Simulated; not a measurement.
**Single-point calculation, with input and output: Ti**

The run: single-point calculation of Ti (P6/mmm, 3 atoms in the cell). Method and program: DFT, PBE, plane waves, PAW, no spin polarisation.

The structure derives from a Materials Project entry. Figures and captions count atoms from 1; the log counts them from 0 in places.

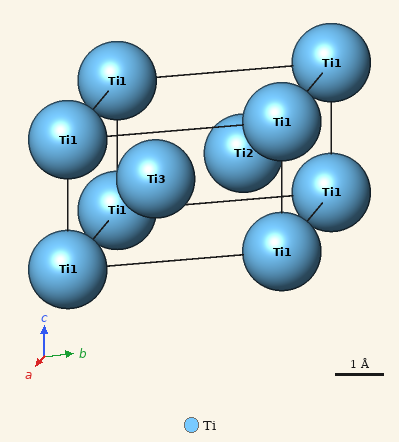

Fig. 1: The structure (spheres-only view of the cell of the calculation, seen slightly off an axis; atoms are numbered from 1 in the order of the input).

Input file
```yaml
crystal:
  lattice:
    - [4.6711270281, 0.0, 0.0]
    - [-2.3355635141, 4.0453146706, 0.0]
    - [0.0, 0.0, 2.8097116989]
  atoms:
    - { symbol: Ti, position: [0.0, 0.0, 0.0] }
    - { symbol: Ti, position: [0.3333333333, 0.6666666667, 0.5] }
    - { symbol: Ti, position: [0.6666666667, 0.3333333333, 0.5] }
basis:
  ecutwfc: 420
kpoints:
  mp_grid: { grid: [12, 12, 18] }
hamiltonian:
  xc: pbe
  pseudopotentials: { kind: paw, source: dft }
scf:
  occupations: { method: gaussian, width: 0.1 }
output:
  forces: true
  eigenvalues: true
  stress: true
```

Run on 1 thread of Intel Xeon @ 2.90GHz (Ice Lake), 64 GiB of memory available, shared host.

Launched with:
```bash
dft run input.yaml --threads 1 --pin off --max-ram 2560MiB --backend cpu --events-out ev --progress --plain --runs-dir out
```

The program's output
```
Warning: basis.ecutwfc = 420 eV is below the records' recommended 740 eV, and the density's cutoff is lower with it unless basis.ecutrho_ratio is high enough to keep the records' density cutoff: compare with a run at a higher cutoff
Engine: dft, x86_64-unknown-linux-gnu
Pseudopotentials: kind: paw
Pseudopotential: Ti, paw, valence charge 12, recommended cutoff 740 eV (normal), Ti.paw
Functional definition: PBE
  parameter kappa = 0.804
  parameter beta = 0.06672455060314922
  exchange = pbe_x(kappa = kappa, mu = beta*pi^2/3)
  correlation = pbe_c(beta = beta)
Crystal: 3 atoms, lattice volume = 53.093 Å³
Basis set: ecut = 420 eV, 1047 PW (Γ), exchange–correlation on 64×64×40 points (8 copies of the dense FFT grid, shifted against one another)
Bands: 22, of which v1, the nominal top of the filled ones, is band 18 counted from 1 (17 counted from 0)
Symmetry: 24 space group operations
Space group: P6/mmm (ITA 191), of the structure as read, at distance tolerance 3.8e-5 Å
k-points: 190 of 2592
Non-local potential: Ti, projectors of the file, l = 0: 2, l = 1: 2, l = 2: 2, l = 3: 1
PAW form: soft (Blöchl's): semilocal exchange-correlation on the pseudo side does not see the compensation charge
PAW one-centre angular grid: Ti, 590 points (default); XC on 64 Gauss nodes
Initial density: superposition of atomic densities (chi_scale 0.1, normalization cell)
Initial wavefunctions: pseudopotential atomic-orbital guess
Functional: x = pbe(κ = 0.804, μ = 0.2195149727645171), c = pbe(β = 0.06672455060314922)
SCF iter   1: F=—  HF=-7501.909929 eV  |F-HF|=—  |Δ(HF+E_count)|=         —  Δρ=1.38e-1  dr2=1.15e1  ethr=3.10e-3  ⟨swp⟩=3.1  Hψ=14573  notcnv=0
preconditioner: auto → none  [metal: Δε(μ)=0.005 eV  Ē_g=3.138 eV  σ=0.100 eV  W_gap=0.03  n_scr=8 (ndim 8)  ℏωp=17.7 eV  f_vac=0.000  D(μ)=1.29/eV (n_scr^D=6)  sad-step TF]
SCF iter   2: F=—  HF=-7498.783356 eV  |F-HF|=—  |Δ(HF+E_count)|=    3.13e0  Δρ=6.11e-2  dr2=2.37e0  ethr=3.10e-3  ⟨swp⟩=2.8  Hψ=10264  notcnv=0
SCF iter   3: F=—  HF=-7498.148067 eV  |F-HF|=—  |Δ(HF+E_count)|=   6.35e-1  Δρ=1.27e-2  dr2=5.99e-2  ethr=3.10e-3  ⟨swp⟩=2.5  Hψ=8110  notcnv=0
SCF iter   4: F=—  HF=-7498.157391 eV  |F-HF|=—  |Δ(HF+E_count)|=   9.32e-3  Δρ=1.17e-2  dr2=1.94e-1  ethr=1.66e-4  ⟨swp⟩=2.1  Hψ=8872  notcnv=0
SCF iter   5: F=—  HF=-7498.144713 eV  |F-HF|=—  |Δ(HF+E_count)|=   1.27e-2  Δρ=1.67e-3  dr2=1.63e-3  ethr=1.66e-4  ⟨swp⟩=1.9  Hψ=5203  notcnv=0
SCF iter   6: F=—  HF=-7498.144295 eV  |F-HF|=—  |Δ(HF+E_count)|=   4.18e-4  Δρ=2.66e-4  dr2=5.83e-5  ethr=4.53e-6  ⟨swp⟩=2.9  Hψ=7698  notcnv=0
SCF iter   7: F=—  HF=-7498.144276 eV  |F-HF|=—  |Δ(HF+E_count)|=   1.90e-5  Δρ=6.68e-5  dr2=2.27e-6  ethr=1.62e-7  ⟨swp⟩=2.1  Hψ=5250  notcnv=0
SCF iter   8: F=-7498.144275 eV  HF=-7498.144275 eV  |F-HF|=2.49e-8  |Δ(HF+E_count)|=   6.33e-7  Δρ=6.77e-6  dr2=3.09e-8  ethr=2.78e-10  ⟨swp⟩=3.9  Hψ=20472  notcnv=0
SCF 1 converged in 8 iterations: F = -7498.144275 eV  dr2 = 3.09e-8
  greatest PAW one-centre occupation: 0.930 electrons in one spin orbital (limit 2), on the Ti atom at site 0 (counted from 0), in its partial waves of l = 0
```

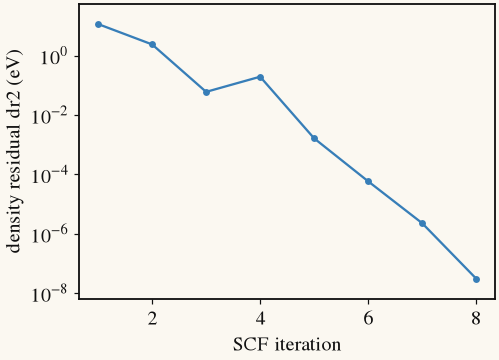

Fig. 2: Convergence of the self-consistent field: density residual dr2 against the SCF iteration. The residual comes down, with one marked jump up, by a factor of about 3, at step 4.

```
SCF converged after 8 iterations
Free energy (F): -7498.144275 eV
Harris-Foulkes:  -7498.144275 eV  (|F-HF|=2.49e-8)
Internal energy: -7498.132774 eV  (E = F + TS)
E sigma→0 (E₀):  -7498.138524 eV
Entropy (-TS):   -0.011501 eV (-3.834 meV/atom)
Fermi energy:    12.850659 eV
--- Per-component energies (eV) ---
  E_band       = -492.246582
  E_kinetic    = 1483.468810
  E_local      = -4035.713110  (includes V_loc(G=0)·N_el)
  E_nonlocal   = 923.000394
  E_hartree    = 1047.684882
  E_xc         = -524.367170
  E_vxc        = -681.350396  (∫ρ·V_xc dr)
  E_paw        = -2950.308310  (= ΣΔE_a)
  E_vpaw       = -277.026676  (= ΣTr[D̂ρ^β])
  E_aug_tail   = -0.000013  (compensation charges beyond the density's cutoff)
  E_ewald      = -3441.898256
  E_smearing   = -0.011501  (= −TS)
  E_closure    = -0.000000  (closes the sum)
  Σ components = -7498.144275   (vs F -7498.144275, Δ=0.00e0)
--- Forces (eV/Å), atoms counted from 1 ---
  atom   1  Ti    -0.00000000     0.00000000     0.00000000
  atom   2  Ti    -0.00000000     0.00000000     0.00000000
  atom   3  Ti     0.00000000     0.00000000     0.00000000
  max |Σ_I F_I| component: 9.25e-18 eV/Å
--- Stress (GPa, compression-positive) ---
       -4.703891       0.000000       0.000000
        0.000000      -4.703891       0.000000
        0.000000       0.000000      -0.732856
  P = ⅓ Tr σ = -3.3802 GPa (-33.802 kbar)
--- Band table (eV; the first three rows and the last of 190) ---
  k-point 0: bands = ["-44.2228", "-43.9520", "-43.8194", "-20.5005", "-20.5005", "-20.3472", "-20.3472", "-20.0985", "-19.9215", "-19.8521", "-19.8521", "-19.8398", "6.8304", "11.0389", "12.1095", "12.1095", "12.2159", "12.2159", "12.7062", "13.3609", "14.1393", "14.1393"]
  k-point 1: bands = ["-44.2208", "-43.9504", "-43.8176", "-20.4946", "-20.4946", "-20.3431", "-20.3431", "-20.1142", "-19.9311", "-19.8580", "-19.8499", "-19.8499", "6.9012", "11.0881", "12.0826", "12.0826", "12.1936", "12.1936", "12.7869", "13.4465", "14.1273", "14.1273"]
  k-point 2: bands = ["-44.2151", "-43.9459", "-43.8127", "-20.4882", "-20.4882", "-20.3404", "-20.3404", "-20.1549", "-19.9797", "-19.9009", "-19.8511", "-19.8511", "7.1102", "11.2528", "11.9741", "11.9741", "12.1109", "12.1109", "13.0651", "13.6320", "14.0890", "14.0890"]
  k-point 189: bands = ["-44.1557", "-43.8315", "-43.8315", "-20.6138", "-20.4891", "-20.4891", "-20.2672", "-20.2672", "-20.2520", "-20.0666", "-20.0666", "-19.7889", "10.3538", "11.4843", "11.4843", "11.8067", "11.8067", "12.0957", "13.5805", "13.5805", "13.7009", "13.7009"]
```

Key numbers

| quantity | value |
| --- | --- |
| outcome | converged |
| space group (tolerance 0.01 Å) | P6/mmm (191) |
| electrons treated | 36 |
| free energy | −7498.1443 eV |
| Fermi energy | 12.851 eV |
| gap on the k-point mesh | none (metallic) |
| pressure | −3.38 GPa |
| largest force (length of the vector) | under 0.001 eV/Å |
| wall time | 12 s |
| peak memory | 0.48 GiB |

Notes

Settings chosen away from the usual ones: hamiltonian.pseudopotentials set to {"kind": "paw", "source": "dft"}. These settings are looser than, or depart from, a standard set-up, so the numbers are not reference values for this system. Warnings of the run: the cutoff is below the recommended one.
